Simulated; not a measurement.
# ZnP2O6 (C2/c): P_i (4-fold void), q = +3, part 2 of 2

Aim: the structure, spin and electronic states of P_i (4-fold void) in ZnP2O6 (C2/c) with charge +3. The model is a cell of 72 host atoms with 1 P put in.

Plane-wave PAW DFT, PBEsol; relaxation and single points of a defect supercell at fixed charge in a uniform background.

So far: Starting point; Relaxation, PBEsol.

## (2) Relaxation, PBEsol (continued)

Level of this step: plane-wave PAW DFT, PBEsol; relaxation of all atoms of a defect supercell at fixed charge in a uniform background.

The steps of the relaxation:

```tsv
step	energy less that of the first step (eV)	largest force component (eV/Å)
1	0.0000	6.2735
2	-3.2054	4.4510
3	-6.5489	2.0266
4	-7.4307	1.7837
5	-7.8364	1.0325
6	-8.0493	0.4215
7	-7.9820	0.8398
8	-8.1664	0.2614
9	-8.1855	0.3878
10	-8.2145	0.1910
11	-7.9855	0.8389
12	-8.2384	0.1326
13	-8.2176	0.3388
14	-8.2460	0.0675
15	-8.2468	0.0577
16	-8.2379	0.1007
17	-8.2485	0.0273
18	-8.2432	0.1002
19	-8.2492	0.0254
20	-8.2491	0.0233
21	-8.2495	0.0083
```

Relaxation steps 7, 11, 13, 16, 18, 20 were tried and not accepted.

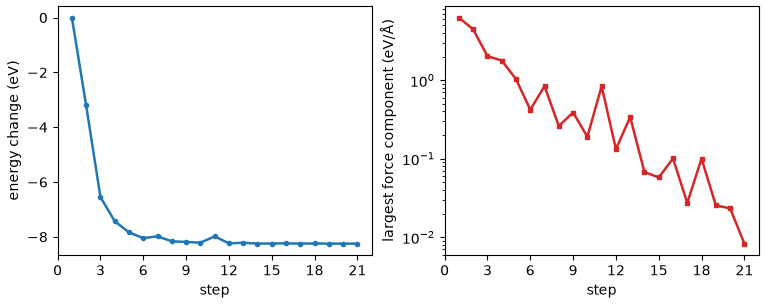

Energy and largest force along the relaxation.

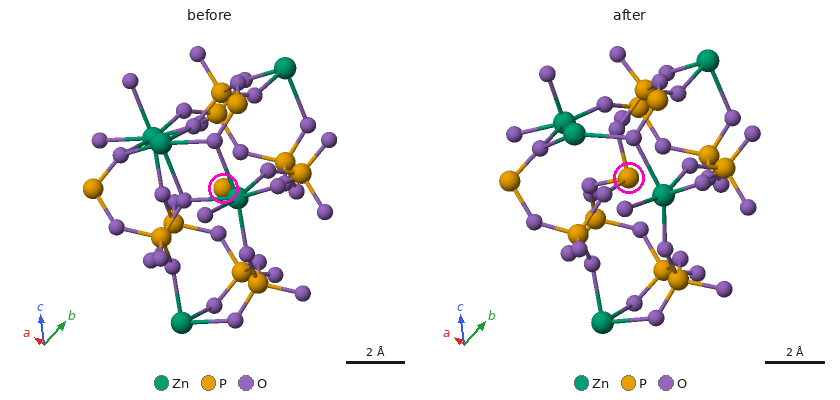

Before and after: the atoms that start within 5 Å of the centre. P73, which moves most, is ringed if it is among them.

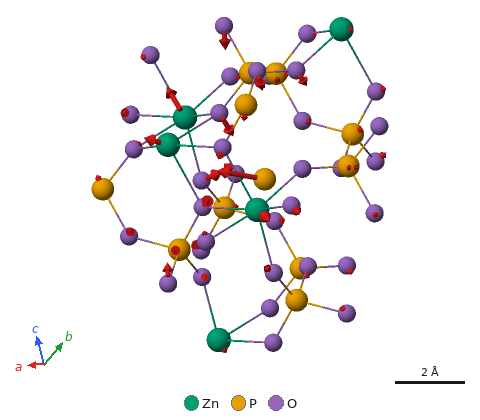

Displacements in the relaxation from the typed sites near the centre, exaggerated, the mean shift taken out; the longest in the cell stands for 0.68 Å.

The atoms that moved most (Å, from the sites as typed, ahead of the random displacement, the mean shift of all atoms taken out):

```tsv
atom	dx	dy	dz	length
P73	-0.113	0.655	-0.153	0.682
Zn8	0.240	0.101	-0.401	0.478
O47	-0.204	-0.326	0.004	0.385
O41	0.119	-0.227	-0.217	0.336
O35	0.182	-0.022	0.258	0.317
Zn1	-0.018	0.308	-0.026	0.310
Zn5	-0.048	0.019	0.277	0.281
O64	-0.243	-0.125	0.022	0.274
```

The largest force component ends at 0.0083 eV/Å, within the tolerance of 0.02 eV/Å. The energy fell by 8.25 eV, counted from the randomly displaced start.

Neighbours of P73 at the end:

```tsv
atom	distance (Å)
O41	1.725
O47	1.734
O35	1.758
O37	2.443
O63	2.778
P19	2.897
O59	2.957
P9	2.983
```

Among the atoms that came to bonding distance: O35–P73 1.76 Å (from 2.29); O41–P73 1.72 Å (from 2.57); O47–P73 1.73 Å (from 2.57).

## (3) Levels and charges at this geometry

Defect states can disperse in a cell of this size, so the energy is taken again at a 2×2×2 shifted mesh, on the relaxed structure. This run also reports how far each state near the gap is spread.

The sampling is now a 2×2×2 shifted mesh.

Input file qp3.point/input.yaml:

```yaml
crystal:
  checkpoint: "../qp3.relax.run"
  host: checkpoint
total_charge: 3
basis:
  ecutwfc: 420
  xc_grid: 2
hamiltonian:
  xc: pbesol
kpoints:
  mp_grid: { grid: [2, 2, 2], shift: [0.5, 0.5, 0.5] }
scf:
  occupations: { method: fermi_dirac, width: 0.01 }
  max_iter: 60
output:
  forces: true
  eigenvalues: true
  charged_corrections:
    epsilon: [2.92, 3.0, 2.95]
    static_epsilon: [[6.07, 0.0, -0.33], [0.0, 7.97, 0.0], [-0.33, 0.0, 7.91]]
    defect_position: [0.968488, 0.281512, 0.218488]
  eigenstates: { localisation: true }
  populations: true
  band_densities: [{ bands: [v1, v1] }, { bands: [c1, c1] }]
  write_density: true
  write_potential: true
  volumetric_format: npy
  elf: true
checkpoint:
  read: "../qp3.relax.run"
  write: "../qp3.point.run"
  compress: false
  write_wavefunctions: false
  write_every: 100000
```

On the command line:

```bash
$ dft run input.yaml --threads 4 --pin off --max-ram 7536MiB --backend cpu --events-out ev --progress --plain --runs-dir out
```

Numbers of over 12 decimals in the logs are rounded to 6 here.

Log:

```text
[...]
crystal.checkpoint: the structure is that of <dir>, a `relax` run, at its step 21: its result, under pbesol at a charge of 3 e; 73 atoms read, 0 with a starting moment; crystal.structure_sha256 for this input is
[...]
Crystal: 73 atoms, lattice volume = 823.122 Å³
Basis set: ecut = 420 eV, 16069 PW (Γ), exchange–correlation on 144×128×180 points (8 copies of the dense FFT grid, shifted against one another)
Bands: 306, of which v1, the nominal top of the filled ones, is band 233 counted from 1 (232 counted from 0)
Symmetry: 1 space group operations
[...]
k-points: 4 of 8 (time reversal used)
[...]
Stability of the state it starts from, as read at its close in the unpolarized treatment: not read negative (Ritz values of 1 − χ₀K, real part plus size of imaginary part, from 1.1 to 1.3, by its mixing steps under no symmetry)
[...]
iter 1 solved again at ethr=4.91e-7 eV; its pass at ethr=3.10e-3 eV (dr2=2.29e-3 eV) is discarded
[...]
SCF iter   5: F=-65794.179176 eV  HF=-65794.179176 eV  |F-HF|=1.49e-8  |Δ(HF+E_count)|=   8.05e-8  Δρ=3.34e-6  dr2=8.26e-8  ethr=2.15e-11  ⟨swp⟩=14.0  Hψ=9507  notcnv=0
SCF 1 converged in 5 iterations: F = -65794.179176 eV  dr2 = 8.26e-8
[...]
SCF converged after 5 iterations
Free energy (F): -65794.179176 eV
[...]
Internal energy: -65794.179176 eV  (E = F + TS)
E sigma→0 (E₀):  -65794.179176 eV
Fermi energy:    7.026729 eV
[...]
--- Forces (eV/Å), atoms counted from 1 ---
  atom   1  Zn    -0.00435419     0.00147432     0.00061385
  atom   2  Zn     0.00242064     0.00090717     0.00240158
  [... 16 atoms left out ...]
  atom  19  P      0.00111901     0.00248127    -0.00232052
  [... 15 atoms left out ...]
  atom  35  O      0.00030543     0.00259888    -0.00557714
  [... 1 atom left out ...]
  atom  37  O     -0.00749140     0.01668758     0.00796584
  [... 3 atoms left out ...]
  atom  41  O     -0.00691688     0.00322412     0.00447484
  [... 5 atoms left out ...]
  atom  47  O      0.00432887     0.00857665     0.00458214
  [... 2 atoms left out ...]
  atom  50  O     -0.00446244     0.00069984    -0.00006254
  [... 4 atoms left out ...]
  atom  55  O     -0.00072331     0.00113233    -0.00558031
  [... 3 atoms left out ...]
  atom  59  O      0.00476467    -0.00140343     0.00468686
  [... 3 atoms left out ...]
  atom  63  O     -0.00042264    -0.00488221     0.00456426
  [... 9 atoms left out ...]
  atom  73  P     -0.00756091    -0.00536976     0.00282376
  max |Σ_I F_I| component: 3.94e-5 eV/Å
--- Charged-cell corrections in eV (Makov–Payne, q = +3.000 e, ε = [2.920, 3.000, 2.950] of the electrons, [[6.070, 0.000, -0.330], [0.000, 7.970, 0.000], [-0.330, 0.000, 7.910]] with the ions) ---
[...]
F Makov-Payne    = n/a  (the rows are of the electrons' constant alone; dft place-levels tells what screens the charge)
[...]
--- Band table (eV) ---
[...]
[... further k-points left out ...]
--- Löwdin populations: 73 sites ---
  site symbol       q [e]
     0     Zn     10.4778
     1     Zn     10.4668
  [... 16 atoms left out ...]
    18      P      2.8248
  [... 15 atoms left out ...]
    34      O      6.7074
  [... 1 atom left out ...]
    36      O      6.8429
  [... 3 atoms left out ...]
    40      O      6.7056
  [... 5 atoms left out ...]
    46      O      6.7056
  [... 2 atoms left out ...]
    49      O      6.7055
  [... 4 atoms left out ...]
    54      O      6.7138
  [... 3 atoms left out ...]
    58      O      6.7103
  [... 3 atoms left out ...]
    62      O      6.7028
  [... 9 atoms left out ...]
    72      P      3.7378
  spilling = 0.015135 (of n_electrons = 466.000000)
--- Band densities, each state counted as filled ---
  window                                       electrons  max residual (eV)  cut levels
  bands: [v1, v1]                               2.000000             1.7e-9           0
  bands: [c1, c1]                               2.000000             1.8e-4           0
```

Elapsed: 98 s, on 4 threads of Arm Neoverse V1, shared host; peak memory 4.5 GiB.

In the SCF lines HF is the Harris–Foulkes energy and dr2 the Hartree energy of the density residual, in eV; the loop may stop once dr2 is under the threshold and the program's other checks hold. Hψ counts applications of the Hamiltonian.

Under PBEsol at a 2×2×2 shifted mesh the largest force component on this structure is 0.02 eV/Å.

States next to the filling edge at the first k-point, on the run's own zero (eigenstates.tsv). The participation number counts the atoms that a state is spread over, of 73; bands count from 0.

```tsv
spin	band	energy (eV)	occupation	participation	largest share on	share
both	227	4.448	2.00	25.7	O30	0.12
both	228	4.501	2.00	28.9	O68	0.08
both	229	4.550	2.00	35.7	Zn6	0.06
both	230	4.606	2.00	32.1	O43	0.06
both	231	4.654	2.00	14.0	P73	0.18
both	232	4.712	2.00	19.6	Zn2	0.12
both	233	9.353	0.00	3.6	P73	0.50
both	234	9.539	0.00	29.0	P73	0.14
both	235	9.917	0.00	8.9	P73	0.31
both	236	10.373	0.00	12.7	P73	0.23
both	237	10.838	0.00	23.3	Zn1	0.14
```

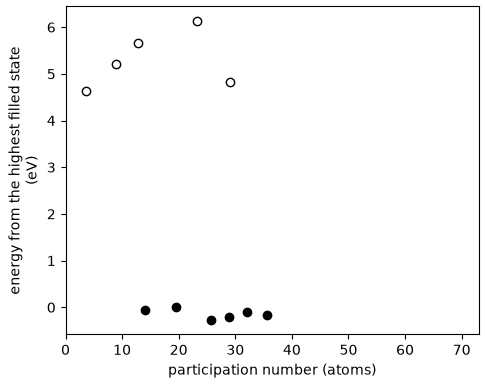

States next to the filling edge at the first k-point: energy against spread. Filled marks are occupied, open marks empty.

Under PBEsol at the first k-point of a 2×2×2 shifted mesh, the highest filled state is spread over 20 of 73 atoms, and the lowest empty one, 4.64 eV above it, is spread over 4 of 73 atoms.

Löwdin populations of the atoms near the centre, and their excess over far atoms of the same element, which can also hold differences between inequivalent host sites (the log counts sites from 0):

```tsv
atom	distance from the centre (Å)	electrons	excess
P73	0.67	3.738	0.925
O35	1.98	6.707	-0.111
O47	2.18	6.706	-0.113
O41	2.28	6.706	-0.113
O37	2.32	6.843	0.024
O63	2.33	6.703	-0.116
O59	2.34	6.710	-0.108
P19	2.78	2.825	0.012
```

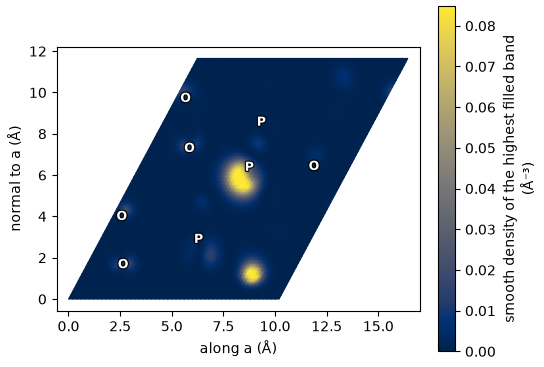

Smooth density of the highest filled band in the ac plane at fractional y = 0.282, through the centre, with atoms of P and O within 0.45 Å of it.

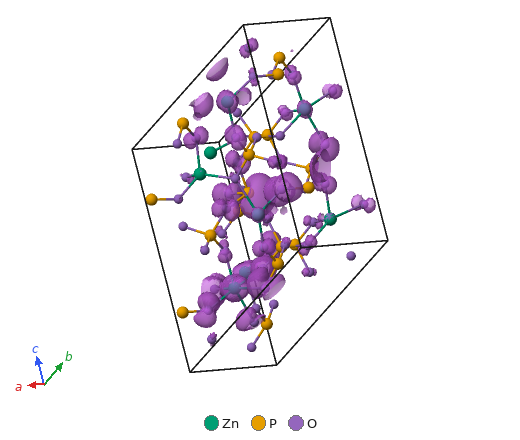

Surface of smooth density of the highest filled band = 0.011 Å⁻³, which holds about 70 % of the integral of its size. Bonds to atoms that aren't drawn are left out.

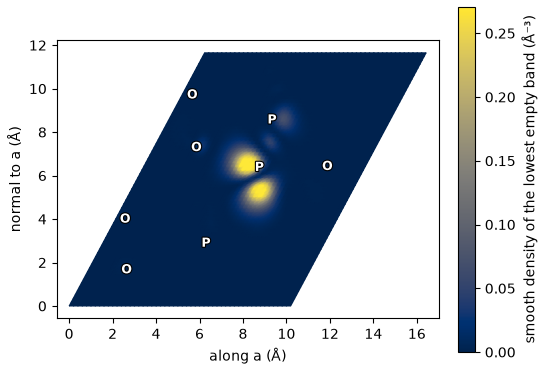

Smooth density of the lowest empty band in the ac plane at fractional y = 0.282, through the centre, with atoms of P and O within 0.45 Å of it.

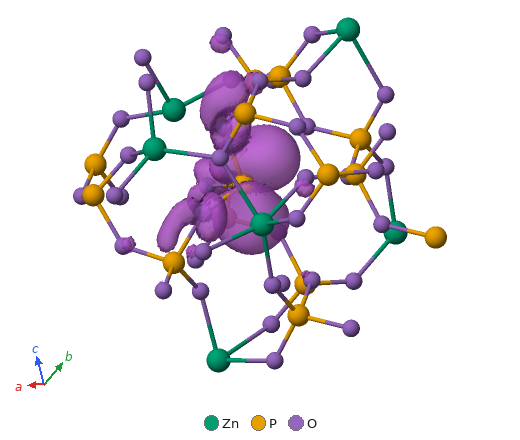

Surface of smooth density of the lowest empty band = 0.027 Å⁻³, which holds about 70 % of the integral of its size. Atoms within 5.5 Å of the centre are drawn. Bonds to atoms that aren't drawn are left out.

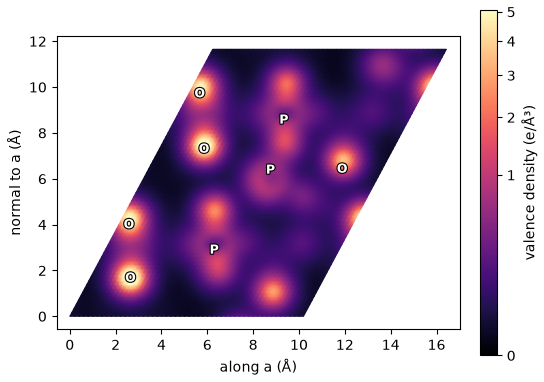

Valence density in the ac plane at fractional y = 0.282, through the centre, with atoms of P and O within 0.45 Å of it. It is the smooth field of the valence electrons, not physical close to the nuclei. The colour scale is stretched toward low values.

## (4) What came out

```
charge                                                                 : +3
total moment                                                           : none, the run has no spin polarisation
energy gained in the first finished relaxation of this state as set up : 8.25 eV, from the start as set up
largest displacement from the places given at the start                : 0.68 Å
neighbours of P73                                                      : O 1.72, O 1.73, O 1.76, O 2.44, O 2.78, P 2.90, O 2.96 Å
highest filled state at the first k-point                              : spread over 20 of 73 atoms
lowest empty state at the first k-point                                : 4.64 eV above it, spread over 4 of 73 atoms
```

What this shows: At charge +3 the cell relaxes by 8.25 eV from its start (a figure that depends in part on that start) in its first finished relaxation; after the last one (PBEsol) atoms stand up to 0.68 Å from the places given at the start; at the first k-point the highest filled state is spread over 20 of 73 atoms and the lowest empty one lies 4.64 eV above it. The energy fell by 8.249 eV from the randomly displaced start; against the sites as typed, P73 ends farthest off, by 0.68 Å, once the mean shift is taken out. P73 ends 0.67 Å from where it was put, so the defect's name tells the start alone. What this leaves open: PBEsol makes the gap too small and tends to spread out bound carriers.

[Logs are printed without paths, hosts, clocks, repeated set-up lines and the standing remarks that a program may print on its own settings, such as how far it seeks lower states.]

[Hosts, paths, dates, database ids (printed as entryN), source tags and the programs' standing remarks are cut or masked in the printed files.]

[A defect's name tells the site on which it was built; relaxed atoms can leave that site.]

[For some hosts the program warned that the k-mesh of the response run may be too coarse for force constants and the static dielectric constant; such warnings are not shown here.]
